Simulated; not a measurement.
System: a slab cut from ZrSi₂ (slab content Zr₈Si₁₄), space group Cmcm (No. 63).

The given structure:
```xyz
6
Lattice="1.8371 -7.2829 0.0000 1.8371 7.2829 0.0000 0.0000 0.0000 3.6568" Properties=species:S:1:pos:R:3 pbc="T T T"
Zr    1.8371   -5.7576    2.7426
Zr    1.8371    5.7576    0.9142
Si    1.8371   -0.7860    2.7426
Si    1.8371    0.7860    0.9142
Si    1.8371    3.6381    2.7426
Si    1.8371   -3.6381    0.9142
```

One of the inputs:
```
crystal:
  lattice:
    - [3.6742585519, 0.0, 0.0]
    - [-1.837129276, 8.1494308045, 0.0]
    - [0.0, 0.0, 26.4348338123]
  atoms:
    - { symbol: Si, position: [0.8253190526, 0.6506381052, 0.2837165557] }
    - { symbol: Zr, position: [0.9918710435, 0.9837420869, 0.3095502643] }
    - { symbol: Zr, position: [0.2094734175, 0.4189468349, 0.3195798725] }
    - { symbol: Si, position: [0.3760254083, 0.7520508167, 0.3454135811] }
    - { symbol: Si, position: [0.5827460304, 0.1654920608, 0.3588119455] }
    - { symbol: Si, position: [0.719270661, 0.438541322, 0.393941479] }
    - { symbol: Si, position: [0.9259912831, 0.8519825661, 0.4073398434] }
    - { symbol: Zr, position: [0.0925432739, 0.1850865479, 0.4331735521] }
    - { symbol: Zr, position: [0.3101456479, 0.6202912959, 0.4432031602] }
    - { symbol: Si, position: [0.4766976388, 0.9533952776, 0.4690368688] }
    - { symbol: Si, position: [0.6834182609, 0.3668365218, 0.4824352333] }
    - { symbol: Si, position: [0.8199428915, 0.6398857829, 0.5175647667] }
    - { symbol: Si, position: [0.0266635135, 0.0533270271, 0.5309631312] }
    - { symbol: Zr, position: [0.1932155044, 0.3864310088, 0.5567968398] }
    - { symbol: Zr, position: [0.4108178784, 0.8216357568, 0.5668264479] }
    - { symbol: Si, position: [0.5773698693, 0.1547397385, 0.5926601566] }
    - { symbol: Si, position: [0.7840904914, 0.5681809827, 0.606058521] }
    - { symbol: Si, position: [0.9206151219, 0.8412302438, 0.6411880545] }
    - { symbol: Si, position: [0.127335744, 0.254671488, 0.6545864189] }
    - { symbol: Zr, position: [0.2938877349, 0.5877754697, 0.6804201275] }
    - { symbol: Zr, position: [0.5114901089, 0.0229802178, 0.6904497357] }
    - { symbol: Si, position: [0.6780420997, 0.3560841995, 0.7162834443] }
basis:
  ecutwfc: 420
kpoints:
  mp_grid: { grid: [10, 5, 1] }
hamiltonian:
  xc: pbesol
scf:
  occupations: { method: gaussian, width: 0.1 }
output:
  forces: true
  eigenvalues: true
relax:
  adjacent_minimum: "off"
  f_tol: 0.02
  max_steps: 60
efield:
  axis: 3
  dipole_correction: true
  ramp_width: 0.04
```

Launched with:
```bash
dft run input.yaml --threads 2 --pin off --max-ram 5120MiB --backend cpu --events-out ev --progress --plain --runs-dir out
```

Computed with an electronic-structure code: spacing and rumpling of the atomic planes of a slab cut from the relaxed bulk cell along the Miller plane (conventional indices), bottom to top, after all atoms relax, plane waves with PAW datasets, Γ-centred k mesh. Level: PBEsol, no spin polarisation.

```tsv
setting	value
space group in which the indices count	63
Miller index h	0
Miller index k	2
Miller index l	1
top plane	Si
bottom plane	Si
planes	22
surface cell	(1, 1)
slab thickness as cut	11.43 Å
vacuum	15 Å
surface area	29.94 Å²
surface a	3.674 Å
surface b	8.354 Å
surface angle	102.7 °
slab atoms	22
excess atoms	Zr1
wave cutoff	420 eV
k mesh	10×5×1
occupations	Gaussian
smearing width	0.1 eV
boundary	dipole corrected
```

What does the calculation give for the spacing change of each pair of planes? The cases: 1–2; 2–3; 3–4; 4–5; 5–6; 6–7; 7–8; 8–9; 9–10; 10–11; 11–12; 12–13; 13–14; 14–15; 15–16; 16–17; 17–18; 18–19; 19–20; 20–21; 21–22.

The least value, −0.261 Å, is that of 4–5 and 18–19, and the largest, 0.228 Å, that of 5–6 and 17–18. In rising order: 4–5 (−0.261), 18–19 (−0.261), 7–8 (−0.120), 15–16 (−0.120), 2–3 (−0.117), 20–21 (−0.117), 10–11 (−0.058), 12–13 (−0.058), 9–10 (−0.040), 13–14 (−0.040), 3–4 (−0.039), 19–20 (−0.039), 1–2 (0.040), 21–22 (0.040), 6–7 (0.069), 16–17 (0.069), 11–12 (0.083), 8–9 (0.123), 14–15 (0.123), 5–6 (0.228), 17–18 (0.228), in Å. The spacing to next, in Å, is 0.723 for 1–2, 0.148 for 2–3, 0.644 for 3–4, 0.093 for 4–5, 1.156 for 5–6, 0.423 for 6–7, 0.563 for 7–8, 0.388 for 8–9, 0.643 for 9–10, 0.296 for 10–11, 1.012 for 11–12, 0.296 for 12–13, 0.643 for 13–14, 0.388 for 14–15, 0.563 for 15–16, 0.423 for 16–17, 1.156 for 17–18, 0.093 for 18–19, 0.644 for 19–20, 0.148 for 20–21 and 0.723 for 21–22. The content of the two planes is Si and Zr for 1–2, Zr and Zr for 2–3, Zr and Si for 3–4, Si and Si for 4–5, Si and Si for 5–6, Si and Si for 6–7, Si and Zr for 7–8, Zr and Zr for 8–9, Zr and Si for 9–10, Si and Si for 10–11, Si and Si for 11–12, Si and Si for 12–13, Si and Zr for 13–14, Zr and Zr for 14–15, Zr and Si for 15–16, Si and Si for 16–17, Si and Si for 17–18, Si and Si for 18–19, Si and Zr for 19–20, Zr and Zr for 20–21 and Zr and Si for 21–22.

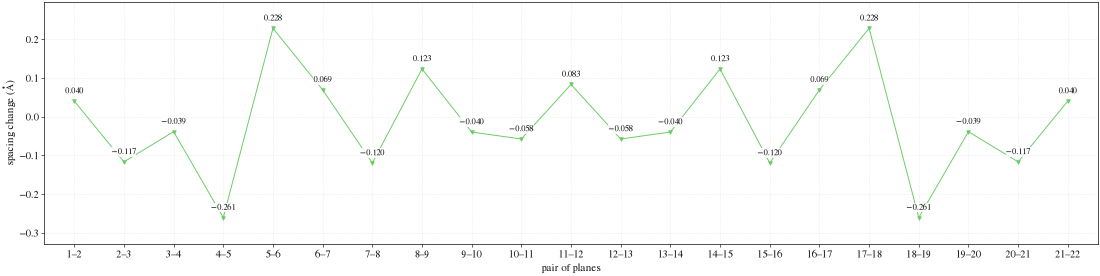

Note: k mesh lowers the symmetry; xc potential rough in thin density.

Wall-clock times, where recorded: PBEsol single point (2 runs, 6 to 22 atoms), 18 s to 3.4 min each; PBEsol relaxation (22 atoms), 18 min. They ran on 2 threads of Arm Neoverse V1. Each time covers all that its run computed. The hosts were shared, so the times are rough. The program was a development build.
